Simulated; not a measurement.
# C$_{3}$H$_{6}$O$_{2}$Si: single-point calculation

The run: single-point calculation of C$_{3}$H$_{6}$O$_{2}$Si. Method and program: RKS B2PLYP/pcseg-2.

Some settings of this run were made unusual or wrong on purpose. The geometry comes from this level: PBE0-D4/def2-TZVP. Figures and captions count atoms from 1; the log counts them from 0 in places.

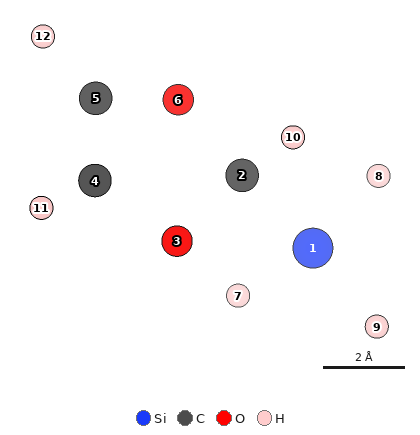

Figure 1. The input geometry (ball-and-stick view, seen at a tilt; atoms are numbered from 1 in the order of the input). Sticks are drawn by distance; a stretched bond gets none, so the picture shows separate pieces.

### Outcome

| quantity | value |
| --- | --- |
| outcome | converged |
| total energy | −15123.0780 eV |
| mean-field energy | −15111.7064 eV |
| SCF solution under orbital rotations | stable within restricted orbitals |
| largest force (length of the vector) | 2.840 eV/Å |
| dipole moment | 3.82 D |
| hardware | 4 threads of INTEL XEON PLATINUM @ 2.10GHz, 23 GiB of memory available, shared host |
| wall time | 27 s (CPU time 97 s) |
| peak memory | 0.86 GiB |

### What went wrong

This input holds a deliberate fault: the coordinates are scaled as if typed in the wrong unit. The run converged all the same; its numbers are those of the faulty input and shouldn't be used.

### The input
```yaml
crystal:
  periodic: [false, false, false]
  atoms:
    - {symbol: Si, position_ang: [-1.446857, 0.995771, 3.361323]}
    - {symbol: C, position_ang: [0.510921, 0.790201, 0.347902]}
    - {symbol: O, position_ang: [-1.057641, 0.996509, -1.832865]}
    - {symbol: C, position_ang: [0.096778, -0.576647, -3.556001]}
    - {symbol: C, position_ang: [1.720637, -2.087077, -2.397694]}
    - {symbol: O, position_ang: [1.737212, -1.601270, 0.159790]}
    - {symbol: H, position_ang: [-3.345912, -1.062539, 3.352893]}
    - {symbol: H, position_ang: [0.276087, 0.743879, 5.560797]}
    - {symbol: H, position_ang: [-2.704856, 3.502073, 3.433598]}
    - {symbol: H, position_ang: [1.984158, 2.269550, 0.210399]}
    - {symbol: H, position_ang: [-0.505754, -0.462441, -5.495498]}
    - {symbol: H, position_ang: [2.880928, -3.612134, -3.080204]}
basis:
  gaussian: {orbitals: pcseg-2}
hamiltonian: {xc: {name: B2PLYP}}
output: {forces: true}
```

Run as:
```bash
dft run in.yaml --threads 4 --pin off --events-out ev --progress --plain --max-ram 10444MiB
```

### Output
```
Functional definition: B2PLYP
  name "B2PLYP"
  cite "Grimme, J. Chem. Phys. 124, 034108 (2006) doi:10.1063/1.2148954"
  cite "Becke, Phys. Rev. A 38, 3098 (1988) doi:10.1103/PhysRevA.38.3098"
  cite "Lee, Yang & Parr, Phys. Rev. B 37, 785 (1988) doi:10.1103/PhysRevB.37.785"
  parameter a = 0.53
  parameter c = 0.27
  exchange = (1 - a)*b88_x + a*exact_x
  correlation = (1 - c)*lyp_c + c*(mp2_os + mp2_ss)
1515 factors; integrals over basis functions are off by at most 1.3e-3 eV
mean field evaluation 1: about -15066.2377 eV, gradient 1.2e2 eV
mean field evaluation 2: about -15066.2846 eV, gradient 1.2e2 eV
mean field evaluation 4: about -14876.9698 eV, gradient 2.2e2 eV
mean field evaluation 8: about -15109.1556 eV, gradient 7.2e0 eV
mean field evaluation 16: about -15111.5807 eV, gradient 2.6e0 eV
mean field evaluation 32: about -15111.6669 eV, gradient 5.2e-1 eV
mean field evaluation 64: about -15111.7044 eV, gradient 1.4e-1 eV
mean field evaluation 96: about -15091.5178 eV, gradient 5.3e1 eV
mean field evaluation 128: about -15111.6645 eV, gradient 1.7e0 eV
mean field -15111.70604498 eV, -555.3449540709 hartree, gradient 3.3e-6 eV, S^2 0.000000; 7 other end points of the search recorded, 0 dependent functions left out; unrestricted orbitals would lower it
10 core orbitals not correlated: weight in the atoms' cores, before any rotation towards them, 1.000 or more for the frozen orbitals, at most 0.000 for the correlated occupied ones
reference -15111.70640035 eV, -555.3449671303 hartree; 17, 17 occupied and 241, 241 virtual orbitals, 1515 factors
second order -42.11698687 eV of doubles, -0.00000000 eV of singles
the calculation of the forces begins
Total energy: -15123.07798680 eV, -555.7628652246 hartree
Atom 0 at    -1.446857     0.995771     3.361323 Å, force    -0.815091    -0.112163     1.401546 eV/Å
Atom 1 at     0.510921     0.790201     0.347902 Å, force     1.657698     0.168499    -1.450290 eV/Å
Atom 2 at    -1.057641     0.996509    -1.832865 Å, force     2.298598    -1.637953    -0.316999 eV/Å
Atom 3 at     0.096778    -0.576647    -3.556001 Å, force    -1.636995     1.210952    -0.980730 eV/Å
Atom 4 at     1.720637    -2.087077    -2.397694 Å, force     1.057519    -0.992959     1.046221 eV/Å
Atom 5 at     1.737212    -1.601270     0.159790 Å, force    -0.909988     1.736094    -1.898980 eV/Å
Atom 6 at    -3.345912    -1.062539     3.352893 Å, force     1.098771     1.184100    -0.022551 eV/Å
Atom 7 at     0.276087     0.743879     5.560797 Å, force    -0.956952     0.151903    -1.266456 eV/Å
Atom 8 at    -2.704856     3.502073     3.433598 Å, force     0.735643    -1.377630    -0.108986 eV/Å
Atom 9 at     1.984158     2.269550     0.210399 Å, force    -1.819430    -2.178303    -0.001042 eV/Å
Atom 10 at    -0.505754    -0.462441    -5.495498 Å, force     0.829319    -0.151874     2.629313 eV/Å
Atom 11 at     2.880928    -3.612134    -3.080204 Å, force    -1.539091     1.999334     0.968953 eV/Å
Dipole moment:    -0.100935     0.262290     0.744747 e Å
```

Hardware used: 4 threads of Intel Xeon Platinum 8581C. The machine was shared, and the program was a development build.
